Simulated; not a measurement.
**CsPO4: single-point calculation**

The run: single-point calculation of CsPO4 (12 atoms in the cell). Method and program: DFT PBEsol, scalar-relativistic, plane waves, PAW, spin-polarised.

The structure derives from a Materials Project entry. It belongs to a series of runs on one base structure; here: structure listed in a database for this formula (Amm2, No. 38). Figures and captions count atoms from 1; the log counts them from 0 in places.

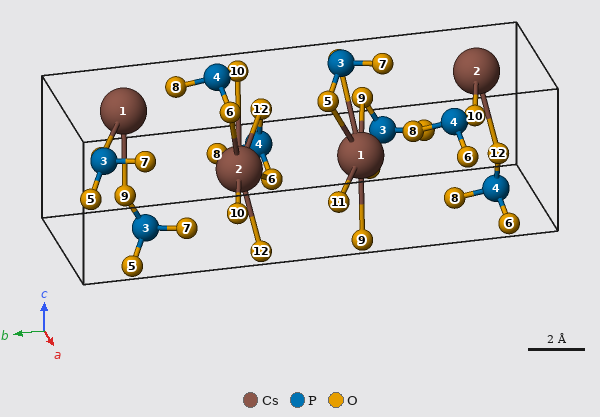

Figure 1. The structure (ball-and-stick view of the cell 2 times as large as that of the calculation, set on its symmetry axes, seen at an oblique angle; atoms are numbered from 1 in the order of the input). An atom can appear more than once, as a periodic image.

Input:
```yaml
crystal:
  lattice:
    - [5.865497, 0.0, 0.0]
    - [0.0, 8.899787, 2.850977]
    - [0.0, -8.899787, 2.850977]
  atoms:
    - { symbol: Cs, position: [0.5, 0.810343, 0.066427] }
    - { symbol: Cs, position: [0.5, 0.066427, 0.810343] }
    - { symbol: P, position: [0.0, 0.21973, 0.481298] }
    - { symbol: P, position: [0.0, 0.481298, 0.21973] }
    - { symbol: O, position: [0.0, 0.989338, 0.195228], spin: 1.0 }
    - { symbol: O, position: [0.0, 0.195228, 0.989338], spin: 1.0 }
    - { symbol: O, position: [0.0, 0.097194, 0.532609], spin: 1.0 }
    - { symbol: O, position: [0.0, 0.532609, 0.097194], spin: 1.0 }
    - { symbol: O, position: [0.784319, 0.378316, 0.5916], spin: 1.0 }
    - { symbol: O, position: [0.215681, 0.5916, 0.378316], spin: 1.0 }
    - { symbol: O, position: [0.215681, 0.378316, 0.5916], spin: 1.0 }
    - { symbol: O, position: [0.784319, 0.5916, 0.378316], spin: 1.0 }
basis:
  ecutwfc: 420
kpoints:
  mp_grid: { grid: [4, 4, 4] }
hamiltonian:
  xc: pbesol
scf:
  occupations: { method: gaussian, width: 0.1 }
  lower_state_search: "off"
output:
  forces: true
  stress: true
  eigenvalues: true
  populations: true
magnetization:
  spin_polarized: true
```

Run on 1 thread of Intel Xeon @ 2.50GHz (Skylake/Cascade Lake), 16 GiB of memory available, shared host.

Launch command:
```bash
dft run input.yaml --threads 1 --pin off --max-ram 2560MiB --backend cpu --events-out ev --progress --plain --runs-dir out
```

Output:
```
Engine: dft, x86_64-unknown-linux-gnu
Pseudopotentials: kind: paw
Pseudopotential: Cs, paw, valence charge 9, recommended cutoff 420 eV (normal), Cs.paw
Pseudopotential: P, paw, valence charge 5, recommended cutoff 420 eV (normal), P.paw
Pseudopotential: O, paw, valence charge 6, recommended cutoff 420 eV (normal), O.paw
Functional definition: PBEsol
  exchange = pbesol_x
  correlation = pbesol_c
Crystal: 12 atoms, lattice volume = 297.652 Å³
Basis set: ecut = 420 eV, 5843 PW (Γ), exchange–correlation on 80×128×128 points (8 copies of the dense FFT grid, shifted against one another)
Bands: 54, of which v1, the nominal top of the filled ones, is band 38 counted from 1 (37 counted from 0)
Symmetry: 4 space group operations
Space group: Amm2 (ITA 38), of the structure as read, at distance tolerance 6.7e-5 Å
Magnetic group: BNS 38.187 (UNI 285), of the structure as read, at distance tolerance 6.7e-5 Å
k-points: 21 of 64 (time reversal used)
Non-local potential: Cs, projectors of the file, l = 0: 3, l = 1: 2, l = 2: 2, l = 3: 2
Non-local potential: P, projectors of the file, l = 0: 2, l = 1: 2, l = 2: 2
Non-local potential: O, projectors of the file, l = 0: 2, l = 1: 2, l = 2: 1
PAW form: soft (Blöchl's): semilocal exchange-correlation on the pseudo side does not see the compensation charge
PAW frozen core: Cs, regenerated for the run's functional, and the local potential with it (the file was generated under x = pbe(κ = 0.804, μ = 0.2195149727645171), c = pbe(β = 0.06672455060314922))
PAW frozen core: P, regenerated for the run's functional, and the local potential with it (the file was generated under x = pbe(κ = 0.804, μ = 0.2195149727645171), c = pbe(β = 0.06672455060314922))
PAW frozen core: O, regenerated for the run's functional, and the local potential with it (the file was generated under x = pbe(κ = 0.804, μ = 0.2195149727645171), c = pbe(β = 0.06672455060314922))
PAW one-centre angular grid: Cs, 194 points (default); XC on 64 Gauss nodes
PAW one-centre angular grid: P, 110 points (default); XC on 64 Gauss nodes
PAW one-centre angular grid: O, 110 points (default); XC on 64 Gauss nodes
Initial density: superposition of atomic densities (chi_scale 0.1, normalization cell, long waves kept (reshape's long-wave potential 0.04 eV rms))
Starting moments: Σ|m| = 8 μB on 8 of 12 sites
Initial wavefunctions: pseudopotential atomic-orbital guess
Functional: x = pbesol(κ = 0.804, μ = 0.12345679012345678), c = pbesol(β = 0.046)
SCF iter   1: F=—  HF=-17139.375843 eV  |F-HF|=—  |Δ(HF+E_count)|=         —  Δρ=5.42e-2 (↑2.82e-2 ↓5.42e-2)  dr2=1.70e1  dr2_m=2.63e0  M=4.000 μB ∫|m|=4.725 μB  β_m=0.30  ethr=3.10e-3  ⟨swp⟩=15.2  Hψ=15270  notcnv=0
preconditioner: auto → Resta (q_TF=auto, 2.173 Å⁻¹)  ε∞=3.0  [insulator: Δε(μ)=0.369 eV  Ē_g=12.587 eV  σ=0.100 eV  W_gap=0.99  n_scr=46 (ndim 8)  ℏωp=18.0 eV  f_vac=0.140  D(μ)=0.05/eV (n_scr^D=0)  ε∞_Penn≈3.0]
spin=Collinear: Resta preconditioning applied to the charge; magnetization (m = ρ↑ − ρ↓) channel mixes plain (no charge-response kernel on spin).
SCF iter   2: F=—  HF=-17138.125850 eV  |F-HF|=—  |Δ(HF+E_count)|=    1.25e0  Δρ=3.96e-2 (↑2.42e-2 ↓3.96e-2)  dr2=9.96e0  dr2_m=1.11e0  M=4.000 μB ∫|m|=4.516 μB  β_m=0.30  ethr=3.10e-3  ⟨swp⟩=3.8  Hψ=4729  notcnv=0  defer=366
preconditioner: auto → none  [metal: Δε(μ)=0.002 eV  Ē_g=12.403 eV  σ=0.100 eV  W_gap=0.01  n_scr=46 (ndim 8)  ℏωp=17.7 eV  f_vac=0.164  D(μ)=16.18/eV (n_scr^D=150)]
SCF iter   3: F=—  HF=-17137.039358 eV  |F-HF|=—  |Δ(HF+E_count)|=    1.09e0  Δρ=3.72e-2 (↑1.51e-2 ↓3.72e-2)  dr2=7.49e0  dr2_m=1.11e0  M=4.000 μB ∫|m|=4.557 μB  β_m=0.30  ethr=3.10e-3  ⟨swp⟩=4.1  Hψ=3971  notcnv=0  defer=364
SCF iter   4: F=—  HF=-17136.226422 eV  |F-HF|=—  |Δ(HF+E_count)|=   8.13e-1  Δρ=1.25e-2 (↑9.56e-3 ↓1.25e-2)  dr2=2.75e-1  dr2_m=2.55e-1  M=4.000 μB ∫|m|=4.428 μB  β_m=0.30  ethr=3.10e-3  ⟨swp⟩=4.3  Hψ=4482  notcnv=0  defer=349
SCF iter   5: F=—  HF=-17136.270134 eV  |F-HF|=—  |Δ(HF+E_count)|=   4.37e-2  Δρ=8.43e-3 (↑6.38e-3 ↓8.43e-3)  dr2=8.07e-2  dr2_m=1.33e-1  M=4.000 μB ∫|m|=4.408 μB  β_m=0.30  ethr=3.61e-4  ⟨swp⟩=3.4  Hψ=4686  notcnv=0  defer=348
SCF iter   6: F=—  HF=-17136.307598 eV  |F-HF|=—  |Δ(HF+E_count)|=   3.75e-2  Δρ=7.03e-3 (↑4.97e-3 ↓7.03e-3)  dr2=1.10e-1  dr2_m=7.78e-2  M=4.000 μB ∫|m|=4.397 μB  β_m=0.30  ethr=1.06e-4  ⟨swp⟩=2.3  Hψ=3189  notcnv=0  defer=348
SCF iter   7: F=—  HF=-17136.317818 eV  |F-HF|=—  |Δ(HF+E_count)|=   1.02e-2  Δρ=4.79e-3 (↑3.77e-3 ↓4.79e-3)  dr2=2.24e-2  dr2_m=4.60e-2  M=4.000 μB ∫|m|=4.382 μB  β_m=0.30  ethr=1.06e-4  ⟨swp⟩=2.2  Hψ=2750  notcnv=0  defer=348
SCF iter   8: F=—  HF=-17136.327019 eV  |F-HF|=—  |Δ(HF+E_count)|=   9.20e-3  Δρ=3.15e-3 (↑2.79e-3 ↓3.15e-3)  dr2=9.22e-4  dr2_m=2.34e-2  M=4.000 μB ∫|m|=4.375 μB  β_m=0.30  ethr=2.95e-5  ⟨swp⟩=2.0  Hψ=2343  notcnv=0  defer=348
Mixer restart at iter 8: flushing history
spin-set hold released at iteration 8 (site moments contracting): the magnetisation degrees of freedom join the quasi-Newton model from the next iteration; the mixer history was flushed
SCF iter   9: F=—  HF=-17136.332772 eV  |F-HF|=—  |Δ(HF+E_count)|=   5.75e-3  Δρ=2.56e-3 (↑2.05e-3 ↓2.56e-3)  dr2=9.89e-4  dr2_m=1.39e-2  M=4.000 μB ∫|m|=4.370 μB  β_m=0.65  ethr=1.21e-6  ⟨swp⟩=2.4  Hψ=3865  notcnv=0  defer=348
SCF iter  10: F=—  HF=-17136.356510 eV  |F-HF|=—  |Δ(HF+E_count)|=   2.37e-2  Δρ=6.58e-3 (↑8.64e-4 ↓6.58e-3)  dr2=2.24e-1  dr2_m=2.41e-2  M=4.000 μB ∫|m|=4.349 μB  β_m=0.30  ethr=1.21e-6  ⟨swp⟩=4.0  Hψ=4726  notcnv=0  defer=348  recentre
SCF iter  11: F=—  HF=-17136.340886 eV  |F-HF|=—  |Δ(HF+E_count)|=   1.56e-2  Δρ=1.07e-3 (↑3.30e-4 ↓1.07e-3)  dr2=1.98e-3  dr2_m=1.12e-3  M=4.000 μB ∫|m|=4.354 μB  β_m=0.43  ethr=1.21e-6  ⟨swp⟩=4.0  Hψ=4846  notcnv=0  defer=348
SCF iter  12: F=—  HF=-17136.341377 eV  |F-HF|=—  |Δ(HF+E_count)|=   4.91e-4  Δρ=3.02e-4 (↑9.88e-5 ↓3.02e-4)  dr2=4.22e-5  dr2_m=1.06e-4  M=4.000 μB ∫|m|=4.349 μB  β_m=0.52  ethr=1.21e-6  ⟨swp⟩=2.1  Hψ=3524  notcnv=0  defer=348
SCF iter  13: F=—  HF=-17136.341324 eV  |F-HF|=—  |Δ(HF+E_count)|=   5.27e-5  Δρ=8.49e-5 (↑5.25e-5 ↓8.49e-5)  dr2=3.27e-5  dr2_m=6.58e-6  M=4.000 μB ∫|m|=4.348 μB  β_m=0.51  ethr=5.56e-8  ⟨swp⟩=3.0  Hψ=4009  notcnv=0  defer=348
SCF iter  14: F=—  HF=-17136.341243 eV  |F-HF|=—  |Δ(HF+E_count)|=   8.08e-5  Δρ=2.00e-4 (↑3.36e-5 ↓2.00e-4)  dr2=1.47e-4  dr2_m=2.71e-5  M=4.000 μB ∫|m|=4.348 μB  β_m=0.51  ethr=4.31e-8  ⟨swp⟩=2.9  Hψ=3599  notcnv=0  defer=348
SCF iter  15: F=—  HF=-17136.341233 eV  |F-HF|=—  |Δ(HF+E_count)|=   1.10e-5  Δρ=3.24e-5 (↑2.08e-5 ↓3.24e-5)  dr2=1.48e-6  dr2_m=1.47e-6  M=4.000 μB ∫|m|=4.348 μB  β_m=0.56  ethr=4.31e-8  ⟨swp⟩=2.7  Hψ=3504  notcnv=0  defer=348
SCF iter  16: F=—  HF=-17136.341233 eV  |F-HF|=—  |Δ(HF+E_count)|=   8.92e-7  Δρ=1.76e-5 (↑7.17e-6 ↓1.76e-5)  dr2=8.90e-7  dr2_m=3.00e-7  M=4.000 μB ∫|m|=4.348 μB  β_m=0.59  ethr=1.94e-9  ⟨swp⟩=2.9  Hψ=3940  notcnv=0  defer=348
iter 17 did not close the SCF: its close was put off for a magnetic moment that had not settled (scf_convergence_deferred on its scf_iter line)
SCF iter  17: F=-17136.341233 eV  HF=-17136.341233 eV  |F-HF|=2.46e-8  |Δ(HF+E_count)|=   7.90e-8  Δρ=5.14e-6 (↑2.88e-6 ↓5.14e-6)  dr2=5.20e-8  dr2_m=3.38e-8  M=4.000 μB ∫|m|=4.348 μB  β_m=0.61  ethr=1.32e-10  ⟨swp⟩=21.7  Hψ=19170  notcnv=0
SCF iter  18: F=-17136.341233 eV  HF=-17136.341233 eV  |F-HF|=1.25e-9  |Δ(HF+E_count)|=   1.33e-8  Δρ=2.32e-6 (↑8.45e-7 ↓2.32e-6)  dr2=6.11e-9  dr2_m=5.87e-9  M=4.000 μB ∫|m|=4.348 μB  ethr=6.84e-11  ⟨swp⟩=3.0  Hψ=7449  notcnv=0
SCF 1 converged in 18 iterations: F = -17136.341233 eV  dr2 = 6.11e-9
  greatest PAW one-centre occupation: 0.925 electrons in one spin orbital (limit 2), on the Cs atom at site 1 (counted from 0), in its partial waves of l = 0
```

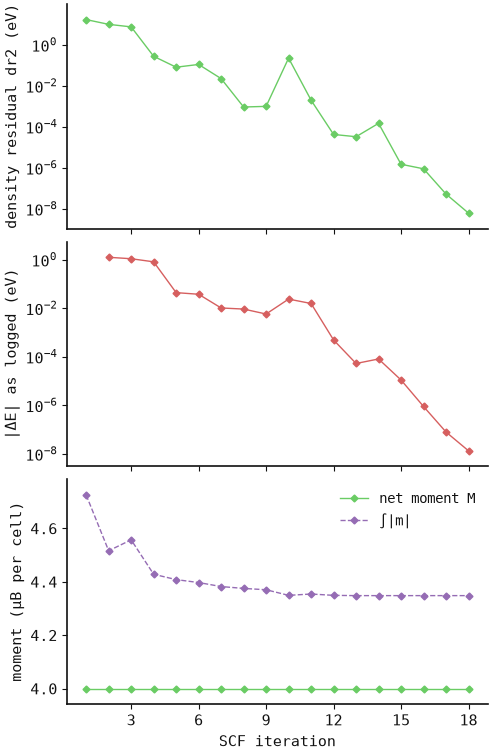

Figure 2. Convergence of the self-consistent field: density residual dr2, size of the energy change and magnetic moment against the SCF iteration. The residual falls unevenly and jumps up by a factor of two or more 2 times on the way down. The net moment stays at 4.0 μB per cell.

```
SCF converged after 18 iterations
Magnetization: 4.0000 μB (40.0000 up, 36.0000 down)
Absolute magnetization: 4.3488 μB (∫|ρ↑−ρ↓|, with the PAW one-centre terms)
Spin contamination: 0.0171 ħ² per cell (⟨S²⟩ above its minimum at these occupations)
Per-site moments (μB) at R_I (Å): [(0.0006155646055402086, 1.2761265379270716), (0.0006155646055401419, 1.2761265379270716), (-0.01779224971828506, 0.6354027286068701), (-0.017792249718285136, 0.6354027286068701), (0.3562360454017729, 0.640845909867934), (0.356236045401773, 0.640845909867934), (0.49826316431307954, 0.643693723566125), (0.4982631643130801, 0.643693723566125), (0.3217257630879625, 0.6354027286068702), (0.32172576308796236, 0.6354027286068701), (0.3217257630879624, 0.6354027286068701), (0.3217257630879626, 0.6354027286068702)]
Free energy (F): -17136.341233 eV
Harris-Foulkes:  -17136.341233 eV  (|F-HF|=1.25e-9)
Internal energy: -17136.283500 eV  (E = F + TS)
E sigma→0 (E₀):  -17136.312367 eV
Entropy (-TS):   -0.057734 eV (-4.811 meV/atom)
Fermi energy:    0.205834 eV
--- Per-component energies (eV) ---
  E_band       = -547.669131
  E_kinetic    = 1830.529683
  E_local      = -5698.939103  (includes V_loc(G=0)·N_el)
  E_nonlocal   = 513.034961
  E_hartree    = 2133.025336
  E_xc         = -1047.497265
  E_vxc        = -1116.830085  (∫ρ·V_xc dr)
  E_paw        = -12291.345229  (= ΣΔE_a)
  E_vpaw       = -341.535956  (= ΣTr[D̂ρ^β])
  E_aug_tail   = 0.019076  (compensation charges beyond the density's cutoff)
  E_ewald      = -2575.773774
  E_core_change = 0.662816  (= ΣΔE_core)
  E_smearing   = -0.057734  (= −TS)
  E_closure    = -0.000000  (closes the sum)
  Σ components = -17136.341233   (vs F -17136.341233, Δ=0.00e0)
--- Forces (eV/Å), atoms counted from 1 ---
  atom   1  Cs     0.00000000    -0.00054393    -0.17249941
  atom   2  Cs     0.00000000     0.00054393    -0.17249941
  atom   3  P      0.00000000    -0.04656006     0.16230275
  atom   4  P     -0.00000000     0.04656006     0.16230275
  atom   5  O      0.00000000    -0.14862924     0.44616728
  atom   6  O      0.00000000     0.14862924     0.44616728
  atom   7  O     -0.00000000     0.41832778     0.03129250
  atom   8  O     -0.00000000    -0.41832778     0.03129250
  atom   9  O      0.33043678    -0.17119083    -0.23362919
  atom  10  O     -0.33043678     0.17119083    -0.23362919
  atom  11  O     -0.33043678    -0.17119083    -0.23362919
  atom  12  O      0.33043678     0.17119083    -0.23362919
  max |Σ_I F_I| component: 9.50e-6 eV/Å
--- Stress (GPa, compression-positive) ---
       -1.942110       0.000000       0.000000
        0.000000      -0.738779       0.000000
        0.000000       0.000000      -1.523052
  P = ⅓ Tr σ = -1.4013 GPa (-14.013 kbar)
--- Band table (eV; the first three rows and the last of 42) ---
  k-point 0 ↑: bands = ["-20.1658", "-20.1198", "-19.0459", "-19.0353", "-17.7853", "-17.7229", "-17.5467", "-17.5178", "-17.4655", "-17.4573", "-6.7468", "-6.6509", "-6.0980", "-5.9519", "-5.9085", "-5.8726", "-5.7379", "-5.7144", "-4.5707", "-4.5340", "-4.3937", "-4.3087", "-4.2678", "-4.2545", "-3.0434", "-2.7411", "-2.4487", "-2.2610", "-2.1582", "-1.8677", "-1.7099", "-1.6725", "-1.6693", "-1.6414", "-0.8430", "-0.7994", "-0.7675", "-0.7109", "-0.3937", "-0.3770", "5.0249", "7.2449", "7.4296", "7.6796", "7.6864", "7.7778", "8.0127", "8.3854", "8.4515", "8.7996", "9.3612", "9.4135", "9.4504", "9.7910"]
  k-point 1 ↑: bands = ["-20.1477", "-20.1144", "-19.0619", "-19.0520", "-17.7774", "-17.7317", "-17.5412", "-17.5203", "-17.4647", "-17.4567", "-6.7381", "-6.6809", "-6.0958", "-6.0431", "-6.0090", "-5.8850", "-5.7580", "-5.7240", "-4.5101", "-4.4518", "-4.2951", "-4.2389", "-4.1518", "-4.1132", "-2.9496", "-2.7486", "-2.3909", "-2.2644", "-2.1349", "-2.0014", "-1.8304", "-1.7545", "-1.7084", "-1.6834", "-0.9015", "-0.8109", "-0.7995", "-0.7212", "-0.4228", "-0.4049", "5.4367", "7.0675", "7.2197", "7.6021", "7.6617", "7.9679", "8.1495", "8.5089", "8.5406", "8.9006", "8.9027", "9.1498", "9.5288", "9.7884"]
  k-point 2 ↑: bands = ["-20.1225", "-20.1155", "-19.0791", "-19.0683", "-17.7582", "-17.7518", "-17.5345", "-17.5240", "-17.4639", "-17.4561", "-6.7404", "-6.7138", "-6.1215", "-6.0976", "-6.0783", "-5.9057", "-5.7532", "-5.7335", "-4.4220", "-4.3905", "-4.2268", "-4.2012", "-4.0002", "-3.9727", "-2.8154", "-2.7800", "-2.2998", "-2.2804", "-2.2068", "-2.1651", "-1.8940", "-1.8131", "-1.7567", "-1.7343", "-0.9473", "-0.8510", "-0.8023", "-0.7337", "-0.4484", "-0.4308", "6.0709", "6.5723", "7.1785", "7.5363", "7.6271", "8.2006", "8.2718", "8.4493", "8.6417", "8.9073", "8.9304", "9.0830", "9.1358", "9.5200"]
  k-point 20 ↓: bands = ["-19.5783", "-19.5543", "-19.0711", "-19.0647", "-16.9900", "-16.9724", "-16.8485", "-16.8399", "-16.7602", "-16.7151", "-6.4521", "-6.3507", "-6.0595", "-6.0326", "-6.0106", "-5.9382", "-5.4805", "-5.3852", "-3.9302", "-3.8194", "-3.8060", "-3.7183", "-3.7158", "-3.7084", "-1.9180", "-1.7739", "-1.6776", "-1.5865", "-1.5544", "-1.5194", "-1.3389", "-1.1601", "-1.1473", "-1.1121", "-0.0331", "0.0206", "0.1916", "0.2459", "0.3224", "0.7323", "6.6194", "6.6965", "7.3846", "7.4012", "7.4881", "7.9275", "8.4090", "8.8602", "8.9289", "8.9552", "9.2929", "9.4265", "9.8649", "10.0242"]
--- Löwdin populations: 12 sites ---
  site symbol       q [e]    m [muB]
     0     Cs      8.1207    -0.0040
     1     Cs      8.1207    -0.0040
     2      P      2.8598    -0.0839
     3      P      2.8598    -0.0839
     4      O      6.6545     0.5037
     5      O      6.6545     0.5037
     6      O      6.5474     0.6901
     7      O      6.5474     0.6901
     8      O      6.6604     0.4620
     9      O      6.6604     0.4620
    10      O      6.6604     0.4620
    11      O      6.6604     0.4620
  spilling = 0.013071 (of n_electrons = 76.000000)
```

File populations.tsv:
```
# site	symbol	l	j	q_up	q_dn
# orbitals = lowdin
# n_electrons = 76.000000
# spilling = 0.013071
0	Cs	0_5S	-	0.993469	0.993480
0	Cs	0_6S	-	0.076212	0.082766
0	Cs	1_5P	-	2.988670	2.986152
1	Cs	0_5S	-	0.993469	0.993480
1	Cs	0_6S	-	0.076212	0.082766
1	Cs	1_5P	-	2.988670	2.986152
2	P	0_3S	-	0.387809	0.399945
2	P	1_3P	-	1.000152	1.071912
3	P	0_3S	-	0.387809	0.399945
3	P	1_3P	-	1.000152	1.071912
4	O	0_2S	-	0.898796	0.895136
4	O	1_2P	-	2.680290	2.180283
5	O	0_2S	-	0.898796	0.895136
5	O	1_2P	-	2.680290	2.180283
6	O	0_2S	-	0.905876	0.900813
6	O	1_2P	-	2.712885	2.027866
7	O	0_2S	-	0.905876	0.900813
7	O	1_2P	-	2.712885	2.027866
8	O	0_2S	-	0.894960	0.891656
8	O	1_2P	-	2.666246	2.207541
9	O	0_2S	-	0.894960	0.891656
9	O	1_2P	-	2.666246	2.207541
10	O	0_2S	-	0.894960	0.891656
10	O	1_2P	-	2.666246	2.207541
11	O	0_2S	-	0.894960	0.891656
11	O	1_2P	-	2.666246	2.207541
```

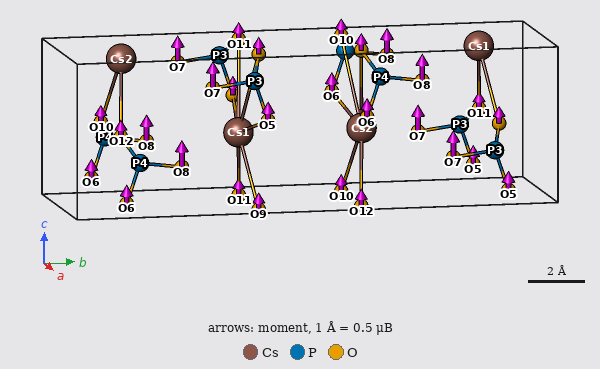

Figure 3. Magnetic moments of the sites as pink arrows (ball-and-stick view of the cell 2 times as large as that of the calculation, set on its symmetry axes, seen slightly off an axis; atoms are numbered from 1 in the order of the input); small moments hardly show. The run is collinear, so the axis drawn is arbitrary. Site moments: O7, O8 (0.50 μB); O5, O6 (0.36 μB); O9, O10, O11, O12 (0.32 μB). They are counted near the atoms and needn't add up to the moment of the cell.

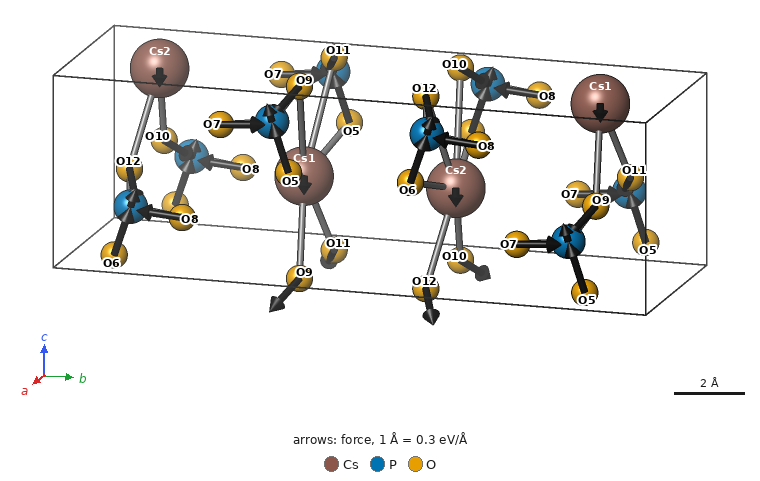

Figure 4. Forces on the atoms as black arrows (ball-and-stick view of the cell 2 times as large as that of the calculation, set on its symmetry axes, seen slightly off an axis; atoms are numbered from 1 in the order of the input). The largest act on O5, O6 (0.47 eV/Å); O9, O10, O11, O12 (0.44 eV/Å); O7, O8 (0.42 eV/Å); Cs1, Cs2 (0.17 eV/Å), among others. The geometry is not a stationary point of this energy.

Results in brief:

- outcome: converged
- space group (tolerance 0.01 Å): Amm2 (38)
- electrons treated: 76
- free energy: −17136.3412 eV
- Fermi energy: 0.206 eV
- gap on the k-point mesh: none (metallic)
- net moment of the cell: 4.00 μB
- integrated absolute moment: 4.35 μB
- pressure: −1.40 GPa
- largest force (length of the vector): 0.470 eV/Å
- wall time: 2 min
- peak memory: 0.88 GiB
